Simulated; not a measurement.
# hypothetical GdOsN2: parallel and opposed starts, part 2 of 2

Wanted: the moments of hypothetical GdOsN2 and the energy of each order that was tried.

Plane-wave spin-polarised DFT; first run at PBE with U = 6 eV on Gd f and U = 1.5 eV on Os d; each input names its own settings.

So far: Starting point; Coarse relaxation; Relaxation.

## 4. Order 1, typed as ferro ++

Level of this step: PBE with U = 6 eV on Gd f and U = 1.5 eV on Os d; plane-wave spin-polarised DFT, collinear, default PAW files, self-consistent single point.

A self-consistent run from these starting moments shows which magnetic state they lead to.

All moments start parallel, the simplest order.

input.yaml

```yaml
crystal:
  lattice:
    - [4.03500148, 0.0, 0.0]
    - [0.0, 2.0459167, 3.49089303]
    - [0.0, -2.0459167, 3.49089303]
  atoms:
    - { symbol: Gd, position: [0.0, 0.05697884, 0.05697884], spin: 7.0 }
    - { symbol: Os, position: [0.5, 0.39139182, 0.39139182], spin: 2.0 }
    - { symbol: "N", position: [0.5, 0.49796421, 0.83866264] }
    - { symbol: "N", position: [0.5, 0.83866264, 0.49796421] }
magnetization:
  spin_polarized: true
kpoints:
  mp_grid: { grid: [8, 8, 8] }
hamiltonian:
  xc: pbe
  hubbard:
    sites:
      - { species: Gd, l: f, u_eff: 6.0 }
      - { species: Os, l: d, u_eff: 1.5 }
scf:
  occupations: { method: fermi_dirac, width: 0.1 }
checkpoint:
  write: ground.run
  compress: false
  write_wavefunctions: false
  write_every: 100000
```

On the command line:

```console
$ dft run input.yaml --threads 2 --pin off --max-ram 5120MiB --backend cpu --events-out ev --progress --plain --runs-dir out
```

Numbers of over 12 decimals in the logs are rounded to 6 here.

Log:

```text
[...]
Crystal: 4 atoms, lattice volume = 57.637 Å³
Basis set: ecut = 420 eV, 1149 PW (Γ)
Bands: 32, of which v1, the nominal top of the filled ones, is band 22 counted from 1 (21 counted from 0)
Symmetry: 4 space group operations
[...]
k-points: 105 of 512 (time reversal used)
[...]
Starting moments: Σ|m| = 9 μB on 2 of 4 sites
[...]
SCF iter   1: F=—  HF=-21484.761194 eV  |F-HF|=—  |Δ(HF+E_count)|=         —  Δρ=7.98e-2 (↑7.98e-2 ↓4.18e-2)  dr2=1.49e1  dr2_m=4.90e-1  M=7.726 μB ∫|m|=7.945 μB  β_m=0.30  ethr=3.10e-3  ⟨swp⟩=5.7  Hψ=23842  notcnv=0
[...]
SCF iter  12: F=-21483.350264 eV  HF=-21483.350264 eV  |F-HF|=1.55e-8  |Δ(HF+E_count)|=   6.26e-8  Δρ=3.38e-6 (↑3.38e-6 ↓3.15e-6)  dr2=2.72e-8  dr2_m=2.80e-9  M=7.064 μB ∫|m|=7.339 μB  ethr=2.27e-10  ⟨swp⟩=1.4  Hψ=18519  notcnv=0
SCF 1 converged in 12 iterations: F = -21483.350264 eV  dr2 = 2.72e-8
[...]
SCF converged after 12 iterations
Magnetization: 7.0638 μB (25.5319 up, 18.4681 down)
Absolute magnetization: 7.3389 μB (∫|ρ↑−ρ↓|, with the PAW one-centre terms)
[...]
Per-site moments (μB) at R_I (Å): [(6.970334, 1.051187), (-0.070602, 0.847778), (-0.012372, 0.575059), (-0.012372, 0.575059)]
Free energy (F): -21483.350264 eV
[...]
Internal energy: -21483.301974 eV  (E = F + TS)
E sigma→0 (E₀):  -21483.326119 eV
Entropy (-TS):   -0.048289 eV (-12.072 meV/atom)
Fermi energy:    16.108103 eV
[...]
Occupation matrices written to <dir>
```

Wall time 32 s (2 threads of Arm Neoverse V1, shared host); peak memory 0.73 GiB; 63 s of CPU time.

Site moment by atom:

| atom | site moment (μB) |
| --- | --- |
| Gd1 | 6.97 |
| Os2 | -0.07 |
| N3 | -0.01 |
| N4 | -0.01 |

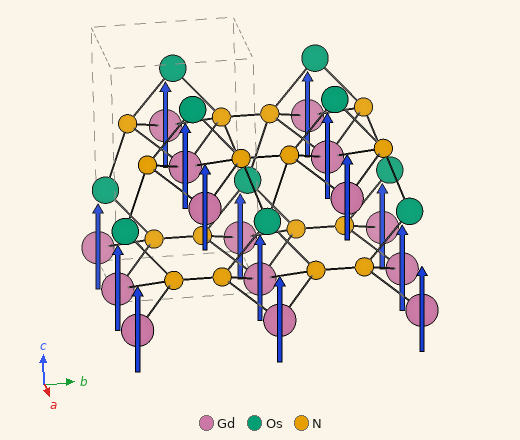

Site moment as arrows, the longest 6.97 μB. Up and down stand for the sign. Arrows give size and sign along the axis of quantisation, drawn up and down the page. 2×2×1 conventional cells are drawn. Some periodic images of atoms are drawn too.

The run ends ferromagnetic, with moments up to 6.97 μB; some typed moments fell under 0.15 μB.

## 5. Start 2: antiferro q=(0,1/2,1/2) +−+−

Wavevectors q are in fractions of the reciprocal vectors of the first cell as typed.

Now an order with opposed moments, at the same cutoff and smearing.

To compare like with like, the orbital state of the lowest run so far is carried over.

The cell is doubled to 8 atoms to hold this order.

input.yaml

```yaml
crystal:
  lattice:
    - [4.03500148, 0.0, 0.0]
    - [0.0, 4.0918334, 6.98178606]
    - [0.0, 0.0, 6.98178606]
  atoms:
    - { symbol: Gd, position: [0.0, 0.0, 0.05697884], spin: 7.0 }
    - { symbol: Gd, position: [0.0, 0.5, 0.05697884], spin: -7.0 }
    - { symbol: Os, position: [0.5, 0.0, 0.39139182], spin: 2.0 }
    - { symbol: Os, position: [0.5, 0.5, 0.39139182], spin: -2.0 }
    - { symbol: "N", position: [0.5, 0.829650785, 0.83866264] }
    - { symbol: "N", position: [0.5, 0.329650785, 0.83866264] }
    - { symbol: "N", position: [0.5, 0.170349215, 0.49796421] }
    - { symbol: "N", position: [0.5, 0.670349215, 0.49796421] }
magnetization:
  spin_polarized: true
kpoints:
  mp_grid: { grid: [8, 4, 8] }
hamiltonian:
  xc: pbe
  hubbard:
    occupation_matrices:
      a0_more:
        matrix:
          - [0.998, 0.0, 0.0, 0.0, 0.0, 0.0, 0.0]
          - [0.0, 0.998, 0.0, 0.0, 0.0, 0.0, 0.0]
          - [0.0, 0.0, 0.998, 0.0, 0.0, 0.0, 0.0]
          - [0.0, 0.0, 0.0, 0.998, 0.0, 0.0, 0.0]
          - [0.0, 0.0, 0.0, 0.0, 0.998, 0.0, 0.0]
          - [0.0, 0.0, 0.0, 0.0, 0.0, 0.998, 0.0]
          - [0.0, 0.0, 0.0, 0.0, 0.0, 0.0, 0.998]
      a0_less:
        matrix:
          - [0.0043, 0.0, 0.0, -0.0015, 0.0, 0.0, 0.0]
          - [0.0, 0.0053, 0.0, 0.0, 0.0, 0.0021, 0.0]
          - [0.0, 0.0, 0.0027, 0.0, 0.0, 0.0, -0.0022]
          - [-0.0015, 0.0, 0.0, 0.004, 0.0, 0.0, 0.0]
          - [0.0, 0.0, 0.0, 0.0, 0.0097, 0.0, 0.0]
          - [0.0, 0.0021, 0.0, 0.0, 0.0, 0.0056, 0.0]
          - [0.0, 0.0, -0.0022, 0.0, 0.0, 0.0, 0.0092]
      a1_more:
        matrix:
          - [0.7263, 0.0, 0.0, 0.0908, 0.0]
          - [0.0, 0.7476, 0.0, 0.0, 0.0]
          - [0.0, 0.0, 0.4394, 0.0, 0.0]
          - [0.0908, 0.0, 0.0, 0.7951, 0.0]
          - [0.0, 0.0, 0.0, 0.0, 0.7978]
      a1_less:
        matrix:
          - [0.7089, 0.0, 0.0, 0.0963, 0.0]
          - [0.0, 0.7021, 0.0, 0.0, 0.0]
          - [0.0, 0.0, 0.4388, 0.0, 0.0]
          - [0.0963, 0.0, 0.0, 0.7658, 0.0]
          - [0.0, 0.0, 0.0, 0.0, 0.7832]
    sites:
      - { site: 0, l: f, u_eff: 6.0, starting_ns: [{ spin: up, occupation_matrix: a0_more }, { spin: down, occupation_matrix: a0_less }] }
      - { site: 1, l: f, u_eff: 6.0, starting_ns: [{ spin: up, occupation_matrix: a0_less }, { spin: down, occupation_matrix: a0_more }] }
      - { site: 2, l: d, u_eff: 1.5, starting_ns: [{ spin: up, occupation_matrix: a1_more }, { spin: down, occupation_matrix: a1_less }] }
      - { site: 3, l: d, u_eff: 1.5, starting_ns: [{ spin: up, occupation_matrix: a1_less }, { spin: down, occupation_matrix: a1_more }] }
scf:
  occupations: { method: fermi_dirac, width: 0.1 }
  lower_state_search: "off"
checkpoint:
  write: ground.run
  compress: false
  write_wavefunctions: false
  write_every: 100000
```

Log:

```text
[...]
Crystal: 8 atoms, lattice volume = 115.273 Å³
Basis set: ecut = 420 eV, 2271 PW (Γ)
Bands: 64, of which v1, the nominal top of the filled ones, is band 44 counted from 1 (43 counted from 0)
Symmetry: 4 space group operations
[...]
k-points: 65 of 256 (time reversal used)
[...]
Starting moments: Σ|m| = 18 μB on 4 of 8 sites
Starting magnetic order: antiferromagnet; a translation exchanges its spin sublattices: spin-degenerate at every k-point
[...]
SCF iter   1: F=—  HF=-42969.978273 eV  |F-HF|=—  |Δ(HF+E_count)|=         —  Δρ=7.82e-2 (↑7.82e-2 ↓7.82e-2)  dr2=3.52e1  dr2_m=2.31e0  M=0.000 μB ∫|m|=14.524 μB  β_m=0.30  ethr=3.10e-3  ⟨swp⟩=5.5  Hψ=14426  notcnv=0  defer=92
[...]
SCF iter  15: F=-42966.688557 eV  HF=-42966.688557 eV  |F-HF|=1.85e-8  |Δ(HF+E_count)|=   2.08e-7  Δρ=4.23e-6 (↑4.23e-6 ↓4.23e-6)  dr2=6.74e-8  dr2_m=8.29e-9  M=0.000 μB ∫|m|=14.422 μB  ethr=1.14e-10  ⟨swp⟩=2.0  Hψ=10789  notcnv=0
SCF 1 converged in 15 iterations: F = -42966.688557 eV  dr2 = 6.74e-8
[...]
SCF converged after 15 iterations
Magnetization: 0.0000 μB (44.0000 up, 44.0000 down)
Absolute magnetization: 14.4246 μB (∫|ρ↑−ρ↓|, with the PAW one-centre terms)
[...]
Per-site moments (μB) at R_I (Å): [(6.957092, 1.051187), (-6.957092, 1.051187), (0.018698, 0.847778), (-0.018698, 0.847778), (0.0077716, 0.575059), (-0.0077716, 0.575059), (0.0077716, 0.575059), (-0.0077716, 0.575059)]
Free energy (F): -42966.688557 eV
[...]
Internal energy: -42966.593772 eV  (E = F + TS)
E sigma→0 (E₀):  -42966.641164 eV
Entropy (-TS):   -0.094785 eV (-11.848 meV/atom)
Fermi energy:    16.106356 eV
[...]
--- Specified on-site occupations, and those of the state reported ---
  electrons in the specified blocks: 27.8636 specified, 27.8824 found
  site 3 (l=d) ↓: largest change of an orbital's occupation 0.0305; electrons 3.5062 specified, 3.4653 found; spectral distance 0.0338
  site 2 (l=d) ↑: largest change of an orbital's occupation 0.0305; electrons 3.5062 specified, 3.4653 found; spectral distance 0.0338
[...]
site 0 (l=f) ↑: largest change of an orbital's occupation 0.0018; electrons 6.9860 specified, 6.9959 found; spectral distance 0.0038
  site 1 (l=f) ↓: largest change of an orbital's occupation 0.0018; electrons 6.9860 specified, 6.9959 found; spectral distance 0.0038
[...]
Occupation matrices written to <dir>
```

Run time: 45 s. Hardware: 2 threads; peak memory 0.97 GiB.

Site moment by atom:

| atom | site moment (μB) |
| --- | --- |
| Gd1 | 6.96 |
| Gd2 | -6.96 |
| Os3 | 0.02 |
| Os4 | -0.02 |
| N5 | 0.01 |
| N6 | -0.01 |
| N7 | 0.01 |
| N8 | -0.01 |

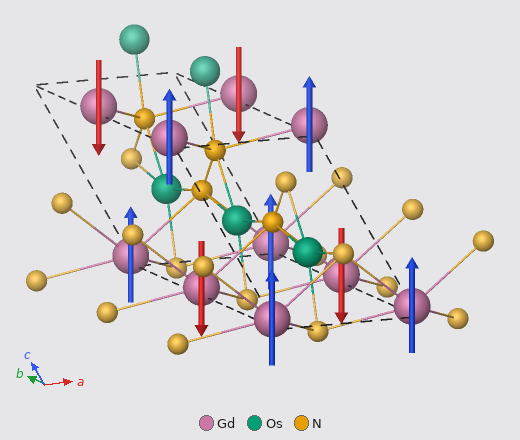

Site moment as arrows, the longest 6.96 μB. Up and down stand for the sign. Arrows give size and sign along the axis of quantisation, drawn up and down the page. The two directions have two colours. Some periodic images of atoms are drawn too.

The run ends antiferromagnetic, with moments up to 6.96 μB; some typed moments fell under 0.15 μB, 1.50 meV an atom above the first run in free energy.

## 6. Order 3, typed as antiferro q=(1/2,1/2,1/2) +−+−

A self-consistent run from these starting moments shows which magnetic state they lead to.

To compare like with like, the orbital state of the lowest run so far is carried over.

This order needs a doubled cell of 8 atoms.

This run holds the same structure in another cell (a 4.035 → 8.070 Å, b 8.092 → 5.714 Å, c 6.982 → 5.714 Å, α 30.4 → 42.0°, β 90.0 → 45.1°, γ 90.0 → 45.1°).

input.yaml, the sections that differ from step 5:

```yaml
crystal:
  lattice:
    - [8.07000296, 0.0, 0.0]
    - [4.03500148, 2.0459167, 3.49089303]
    - [4.03500148, -2.0459167, 3.49089303]
  atoms:
    - { symbol: Gd, position: [0.94302116, 0.05697884, 0.05697884], spin: 7.0 }
    - { symbol: Gd, position: [0.44302116, 0.05697884, 0.05697884], spin: -7.0 }
    - { symbol: Os, position: [0.85860818, 0.39139182, 0.39139182], spin: 2.0 }
    - { symbol: Os, position: [0.35860818, 0.39139182, 0.39139182], spin: -2.0 }
    - { symbol: "N", position: [0.581686575, 0.49796421, 0.83866264] }
    - { symbol: "N", position: [0.081686575, 0.49796421, 0.83866264] }
    - { symbol: "N", position: [0.581686575, 0.83866264, 0.49796421] }
    - { symbol: "N", position: [0.081686575, 0.83866264, 0.49796421] }
kpoints:
  mp_grid: { grid: [4, 8, 8] }
# magnetization, hamiltonian, scf, checkpoint: as in step 5
```

Log:

```text
[...]
Crystal: 8 atoms, lattice volume = 115.273 Å³
Basis set: ecut = 420 eV, 2281 PW (Γ)
Bands: 64, of which v1, the nominal top of the filled ones, is band 44 counted from 1 (43 counted from 0)
Symmetry: 2 space group operations
[...]
k-points: 78 of 256 (time reversal used)
[...]
Starting moments: Σ|m| = 18 μB on 4 of 8 sites
[...]
Free energy (F): -42966.694964 eV
[...]
Internal energy: -42966.599283 eV  (E = F + TS)
E sigma→0 (E₀):  -42966.647124 eV
Entropy (-TS):   -0.095681 eV (-11.960 meV/atom)
Fermi energy:    16.102954 eV
[...]
--- Specified on-site occupations, and those of the state reported ---
  electrons in the specified blocks: 27.8636 specified, 27.8815 found
[...]
Occupation matrices written to <dir>
[key lines of the parts left out:]
SCF converged after 15 iterations
Magnetization: 0.0000 μB (44.0000 up, 44.0000 down)
```

Elapsed: 54 s, on 2 threads; peak memory 1.1 GiB.

Site moment by atom:

| atom | site moment (μB) |
| --- | --- |
| Gd1 | 6.96 |
| Gd2 | -6.96 |
| Os3 | 0.00 |
| Os4 | 0.00 |
| N5 | 0.00 |
| N6 | 0.00 |
| N7 | 0.00 |
| N8 | 0.00 |

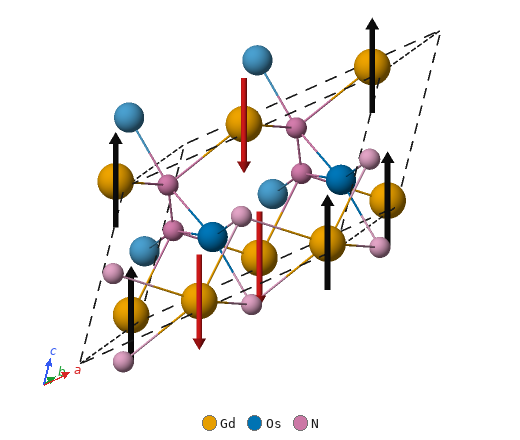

Site moment as arrows, the longest 6.96 μB. Up and down stand for the sign. Arrows give size and sign along the axis of quantisation, drawn up and down the page. The two directions have two colours. Some periodic images of atoms are drawn too.

The run ends antiferromagnetic, with moments up to 6.96 μB; some typed moments fell under 0.15 μB, 0.695 meV an atom above the first run in free energy.

## 7. Run 4 (antiferro q=(0,0,1/2) +−+−)

The shells start from the occupation matrices of the lowest run so far, in the hope that the orders share one orbital state.

The cell is doubled to 8 atoms to hold this order.

This run holds the same structure in another cell (a 8.070 → 4.035 Å, b 5.714 → 4.046 Å, c 5.714 → 8.092 Å, α 42.0 → 60.7°, β 45.1 → 90.0°, γ 45.1 → 90.0°).

input.yaml, the sections that differ from step 6:

```yaml
crystal:
  lattice:
    - [4.03500148, 0.0, 0.0]
    - [0.0, 2.0459167, 3.49089303]
    - [0.0, -4.0918334, 6.98178606]
  atoms:
    - { symbol: Gd, position: [0.0, 0.05697884, 0.02848942], spin: 7.0 }
    - { symbol: Gd, position: [0.0, 0.05697884, 0.52848942], spin: -7.0 }
    - { symbol: Os, position: [0.5, 0.39139182, 0.19569591], spin: 2.0 }
    - { symbol: Os, position: [0.5, 0.39139182, 0.69569591], spin: -2.0 }
    - { symbol: "N", position: [0.5, 0.49796421, 0.41933132] }
    - { symbol: "N", position: [0.5, 0.49796421, 0.91933132] }
    - { symbol: "N", position: [0.5, 0.83866264, 0.248982105] }
    - { symbol: "N", position: [0.5, 0.83866264, 0.748982105] }
kpoints:
  mp_grid: { grid: [8, 8, 4] }
# magnetization, hamiltonian, scf, checkpoint: as in step 6
```

Log:

```text
[...]
Crystal: 8 atoms, lattice volume = 115.273 Å³
Basis set: ecut = 420 eV, 2277 PW (Γ)
Bands: 64, of which v1, the nominal top of the filled ones, is band 44 counted from 1 (43 counted from 0)
Symmetry: 2 space group operations
[...]
k-points: 90 of 256 (time reversal used)
[...]
Starting moments: Σ|m| = 18 μB on 4 of 8 sites
[...]
Free energy (F): -42966.692918 eV
[...]
Internal energy: -42966.597131 eV  (E = F + TS)
E sigma→0 (E₀):  -42966.645024 eV
Entropy (-TS):   -0.095788 eV (-11.973 meV/atom)
Fermi energy:    16.105506 eV
[...]
--- Specified on-site occupations, and those of the state reported ---
  electrons in the specified blocks: 27.8636 specified, 27.8826 found
[...]
Occupation matrices written to <dir>
[key lines of the parts left out:]
SCF converged after 15 iterations
Magnetization: 0.0000 μB (44.0000 up, 44.0000 down)
```

Run time: 71 s. Hardware: 2 threads; peak memory 1.2 GiB.

The run ends antiferromagnetic, with moments up to 6.96 μB; some typed moments fell under 0.15 μB, 0.951 meV an atom above the first run in free energy.

## 8. Energies of the orders

Lowest of the starts tried; no proof of the ground state; magnetic atoms are those with over 0.25 μB in the lowest state with moments; «order kept» is no where a typed moment turned over or fell under 0.15 μB. Ranking, by row:

| typed order | final state | order kept | energy over the lowest (meV an atom) | energy (meV a magnetic atom) | largest moment (μB) | net moment (μB a cell) | atoms |
| --- | --- | --- | --- | --- | --- | --- | --- |
| ferro ++ | ferromagnetic | no | 0 | 0 | 6.97 | 7.064 | 4 |
| antiferro q=(1/2,1/2,1/2) +-+- | antiferromagnetic | no | 0.695 | 2.782 | 6.963 | 0 | 8 |
| antiferro q=(0,0,1/2) +-+- | antiferromagnetic | no | 0.951 | 3.805 | 6.961 | 0 | 8 |
| antiferro q=(0,1/2,1/2) +-+- | antiferromagnetic | no | 1.496 | 5.986 | 6.957 | 0 | 8 |

## 9. Outcome

| Property | Result |
| --- | --- |
| lowest state found | ferromagnetic (typed ferro ++) |
| largest site moment in that state | 6.97 μB |
| net moment a cell in that state | 7.06 μB |
| next state | antiferromagnetic, 2.78 meV a magnetic atom higher |

**Reading.** Of the runs that finished, the ferromagnetic state from the start «ferro ++» lies lowest, with moments up to 6.97 μB, 2.8 meV a magnetic atom below the next, an antiferromagnetic state. Over both relaxations the volume changed by +10.7 %. The shortest Gd–Gd distance went from 3.74 to 4.04 Å.

**Limits.** Only free energies at a smearing of 0.1 eV are compared; with states at the Fermi level the differences shift at zero width. Only the starts of this study were tried; further patterns, canted and longer-period orders are not in the ranking. The 4f shell is half filled, so it carries no orbital moment to first order.

[Logs and program files are shortened in this print: banners, set-up blocks, solver, clock and traceback lines can be left out without a mark of their own.]

[Logs are printed without paths, hosts, clocks, repeated set-up lines and the standing remarks that a program may print on its own settings, such as how far it seeks lower states.]

[Hosts, paths, dates, database ids (printed as entryN), source tags and the programs' standing remarks are cut or masked in the printed files.]

[Where a cell is said to come from a database of computed structures, the database is the Materials Project.]
